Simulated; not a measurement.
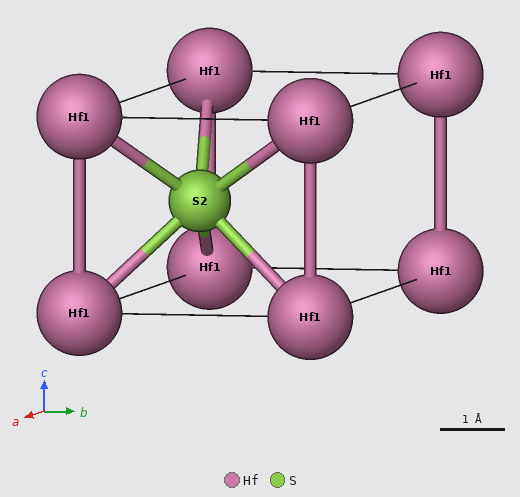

**Figure 1.** The structure as given in the input (ball-and-stick view of the cell of the calculation, seen at an oblique angle; atoms are numbered from 1 in the order of the input). Near neighbours in the crystal (not all of them lie inside the picture): Hf has 2 Hf at 3.18 Å and 6 S at 2.63 Å; S has 6 Hf at 2.63 Å.

HfS: single-point calculation

- system: HfS (P-6m2, 2 atoms in the cell)
- method: DFT PBE, scalar-relativistic, plane waves, PAW, no spin polarisation

The structure derives from a Materials Project entry. Figures and captions count atoms from 1; the log counts them from 0 in places.

## Input
```yaml
crystal:
  lattice:
    - [3.6359, 0.0, 0.0]
    - [-1.81795, 3.1487817656, 0.0]
    - [0.0, 0.0, 3.1757]
  atoms:
    - { symbol: Hf, position: [0.0, 0.0, 0.0] }
    - { symbol: S, position: [0.6666666667, 0.3333333333, 0.5] }
basis:
  ecutwfc: 420
kpoints:
  mp_grid: { grid: [15, 15, 14] }
hamiltonian:
  xc: pbe
scf:
  occupations: { method: gaussian, width: 0.15 }
output:
  forces: true
  stress: true
  eigenvalues: true
  write_density: true
  write_potential: true
  elf: true
  volumetric_format: npy
```

Machine: 1 thread of Intel Xeon (Granite Rapids), 32 GiB of memory available, shared host.

Launch command:
```bash
dft run input.yaml --threads 1 --pin off --max-ram 2048MiB --backend cpu --events-out ev --progress --plain --runs-dir out
```

## What the program printed
```
Engine: dft, x86_64-unknown-linux-gnu
Pseudopotentials: kind: paw
Pseudopotential: Hf, paw, valence charge 26, recommended cutoff 420 eV (normal), Hf.paw
Pseudopotential: S, paw, valence charge 6, recommended cutoff 420 eV (normal), S.paw
Functional definition: PBE
  parameter kappa = 0.804
  parameter beta = 0.06672455060314922
  exchange = pbe_x(kappa = kappa, mu = beta*pi^2/3)
  correlation = pbe_c(beta = beta)
Crystal: 2 atoms, lattice volume = 36.357 Å³
Basis set: ecut = 420 eV, 671 PW (Γ), exchange–correlation on 50×50×48 points (8 copies of the dense FFT grid, shifted against one another)
Bands: 20, of which v1, the nominal top of the filled ones, is band 16 counted from 1 (15 counted from 0)
Symmetry: 12 space group operations
Space group: P-6m2 (ITA 187), of the structure as read, at distance tolerance 3.3e-5 Å
k-points: 216 of 3150 (time reversal used)
Non-local potential: Hf, projectors of the file, l = 0: 3, l = 1: 2, l = 2: 2, l = 3: 3
Non-local potential: S, projectors of the file, l = 0: 2, l = 1: 2, l = 2: 2
PAW form: soft (Blöchl's): semilocal exchange-correlation on the pseudo side does not see the compensation charge
PAW one-centre angular grid: Hf, 590 points (default); XC on 64 Gauss nodes
PAW one-centre angular grid: S, 110 points (default); XC on 64 Gauss nodes
Initial density: superposition of atomic densities (neutral atoms: chi_scale 0, normalization atom), corrected by the library's trained network
Initial wavefunctions: pseudopotential atomic-orbital guess
Functional: x = pbe(κ = 0.804, μ = 0.2195149727645171), c = pbe(β = 0.06672455060314922)
SCF iter   1: F=—  HF=-16626.136140 eV  |F-HF|=—  |Δ(HF+E_count)|=         —  Δρ=5.35e-3  dr2=1.34e-2  ethr=1.77e-3  ⟨swp⟩=5.0  Hψ=18268  notcnv=0
preconditioner: auto → none  [metal: Δε(μ)=0.031 eV  Ē_g=17.092 eV  σ=0.150 eV  W_gap=0.12  n_scr=8 (ndim 8)  ℏωp=33.7 eV  f_vac=0.000  D(μ)=0.32/eV (n_scr^D=0)  sad-step TF]
SCF iter   2: F=—  HF=-16626.134976 eV  |F-HF|=—  |Δ(HF+E_count)|=   1.16e-3  Δρ=3.38e-3  dr2=5.29e-3  ethr=4.18e-5  ⟨swp⟩=1.4  Hψ=6164  notcnv=0
SCF iter   3: F=—  HF=-16626.135132 eV  |F-HF|=—  |Δ(HF+E_count)|=   1.56e-4  Δρ=1.35e-3  dr2=9.76e-4  ethr=1.65e-5  ⟨swp⟩=2.0  Hψ=6853  notcnv=0
SCF iter   4: F=—  HF=-16626.134438 eV  |F-HF|=—  |Δ(HF+E_count)|=   6.94e-4  Δρ=2.32e-4  dr2=1.09e-5  ethr=3.05e-6  ⟨swp⟩=2.0  Hψ=7783  notcnv=0
SCF iter   5: F=—  HF=-16626.134457 eV  |F-HF|=—  |Δ(HF+E_count)|=   1.85e-5  Δρ=7.48e-5  dr2=2.67e-6  ethr=3.39e-8  ⟨swp⟩=2.0  Hψ=7800  notcnv=0
SCF iter   6: F=—  HF=-16626.134456 eV  |F-HF|=—  |Δ(HF+E_count)|=   9.08e-7  Δρ=2.63e-5  dr2=2.20e-7  ethr=8.34e-9  ⟨swp⟩=2.0  Hψ=7783  notcnv=0
SCF iter   7: F=-16626.134456 eV  HF=-16626.134456 eV  |F-HF|=3.68e-9  |Δ(HF+E_count)|=   8.09e-8  Δρ=3.98e-6  dr2=3.02e-9  ethr=3.13e-10  ⟨swp⟩=8.1  Hψ=27526  notcnv=0
SCF 1 converged in 7 iterations: F = -16626.134456 eV  dr2 = 3.02e-9
  greatest PAW one-centre occupation: 0.998 electrons in one spin orbital (limit 2), on the Hf atom at site 0 (counted from 0), in its partial waves of l = 3
```

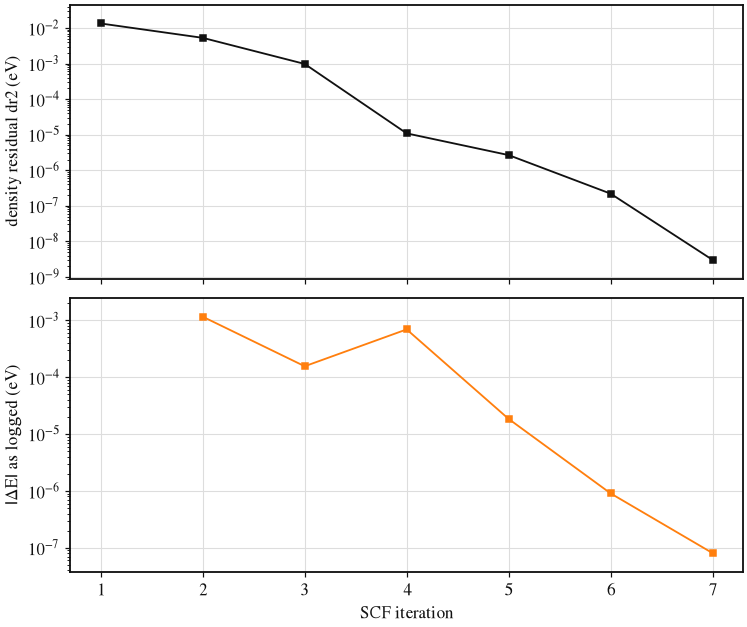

**Figure 2.** Convergence of the self-consistent field: density residual dr2 and size of the energy change against the SCF iteration. The residual falls at every step.

```
SCF converged after 7 iterations
Free energy (F): -16626.134456 eV
Harris-Foulkes:  -16626.134456 eV  (|F-HF|=3.68e-9)
Internal energy: -16626.130707 eV  (E = F + TS)
E sigma→0 (E₀):  -16626.132581 eV
Entropy (-TS):   -0.003749 eV (-1.874 meV/atom)
Fermi energy:    17.186235 eV
--- Per-component energies (eV) ---
  E_band       = -3.404547
  E_kinetic    = 532.134737
  E_local      = -5869.192465  (includes V_loc(G=0)·N_el)
  E_nonlocal   = -1216.998069
  E_hartree    = 2742.201742
  E_xc         = -397.883526
  E_vxc        = -354.961063  (∫ρ·V_xc dr)
  E_paw        = -7526.628078  (= ΣΔE_a)
  E_vpaw       = 1421.205719  (= ΣTr[D̂ρ^β])
  E_aug_tail   = 0.000000  (compensation charges beyond the density's cutoff)
  E_ewald      = -4889.765048
  E_smearing   = -0.003749  (= −TS)
  E_closure    = 0.000000  (closes the sum)
  Σ components = -16626.134456   (vs F -16626.134456, Δ=0.00e0)
--- Forces (eV/Å), atoms counted from 1 ---
  atom   1  Hf     0.00000000     0.00000000     0.00000000
  atom   2  S     -0.00000000     0.00000000     0.00000000
  max |Σ_I F_I| component: 2.31e-16 eV/Å
--- Stress (GPa, compression-positive) ---
      -11.570334      -0.000000      -0.000000
       -0.000000     -11.570334       0.000000
       -0.000000       0.000000      11.515675
  P = ⅓ Tr σ = -3.8750 GPa (-38.750 kbar)
--- Band table (eV; the first three rows and the last of 216) ---
  k-point 0: bands = ["-45.4262", "-14.0428", "-14.0428", "-13.9654", "1.2586", "4.5987", "4.5987", "4.6006", "4.6006", "4.6316", "4.6348", "4.6459", "12.4877", "12.4877", "14.6610", "14.7030", "17.8871", "20.0687", "20.0687", "20.3320"]
  k-point 1: bands = ["-45.4252", "-14.0403", "-14.0403", "-13.9904", "1.3277", "4.5978", "4.5978", "4.6020", "4.6020", "4.6274", "4.6364", "4.6459", "12.5222", "12.5222", "13.7908", "15.3825", "18.1404", "19.2180", "19.2180", "21.1303"]
  k-point 2: bands = ["-45.4223", "-14.0600", "-14.0334", "-14.0334", "1.5277", "4.5947", "4.5947", "4.6066", "4.6066", "4.6192", "4.6378", "4.6460", "12.6188", "12.6188", "12.7224", "16.0958", "18.3546", "18.3546", "18.7031", "21.5944"]
  k-point 215: bands = ["-45.3984", "-14.3872", "-14.1231", "-14.1005", "2.9607", "4.5944", "4.6038", "4.6230", "4.6284", "4.6293", "4.6365", "4.6912", "10.3471", "10.5080", "12.5593", "17.3663", "18.8737", "20.1487", "22.0203", "22.4056"]
```

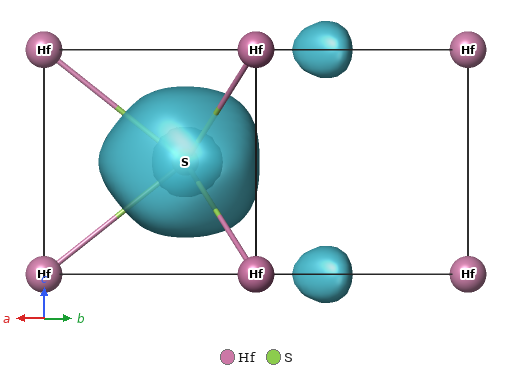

**Figure 3.** Isosurface of the ELF at 0.65 (cyan), seen along [110]. Core shells and regions of very low density are left out. Sticks mark near contacts. The outline is the cell set on symmetry axes. Along the contacts the grid gives the following. Hf–S (2.68 Å): the ELF is about 0.30 at the midpoint; no shared pair; the contact is polar. The fields are those of the smooth PAW valence density.

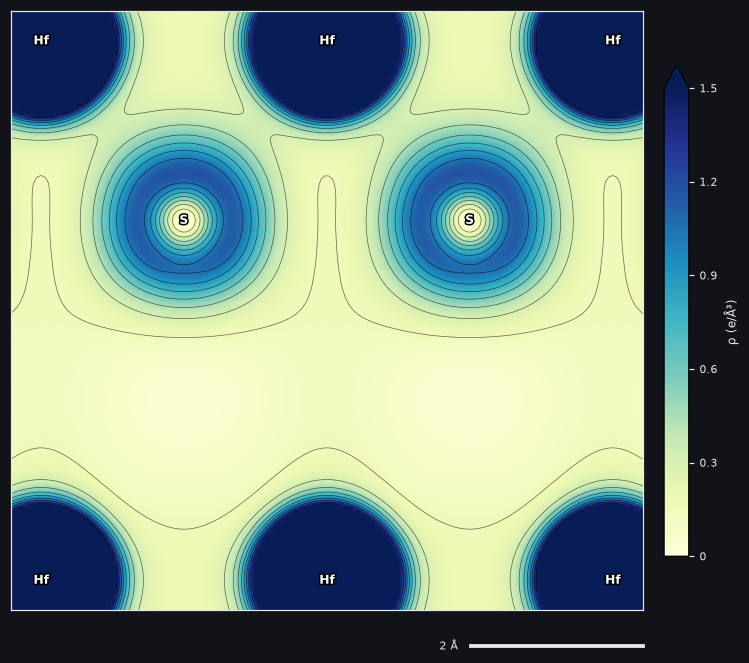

**Figure 4.** Valence electron density on the (110) plane of the conventional cell. Atoms in the plane: Hf and S. Hf–S (2.68 Å): the density is about 0.32 e/Å³ at the midpoint. Away from the nuclei the density in this plane falls to 0.04 e/Å³ at its lowest.

## Summary

```json
{"quantity": "outcome", "value": "converged"}
{"quantity": "space group (tolerance 0.01 Å)", "value": "P-6m2 (187)"}
{"quantity": "electrons treated", "value": "32"}
{"quantity": "free energy", "value": "−16626.1345 eV"}
{"quantity": "Fermi energy", "value": "17.186 eV"}
{"quantity": "gap on the k-point mesh", "value": "none (metallic)"}
{"quantity": "pressure", "value": "−3.87 GPa"}
{"quantity": "largest force (length of the vector)", "value": "under 0.001 eV/Å"}
{"quantity": "wall time", "value": "8.3 s"}
{"quantity": "peak memory", "value": "0.49 GiB"}
```

## Remarks

Spin–orbit coupling is left out, which matters for Hf.
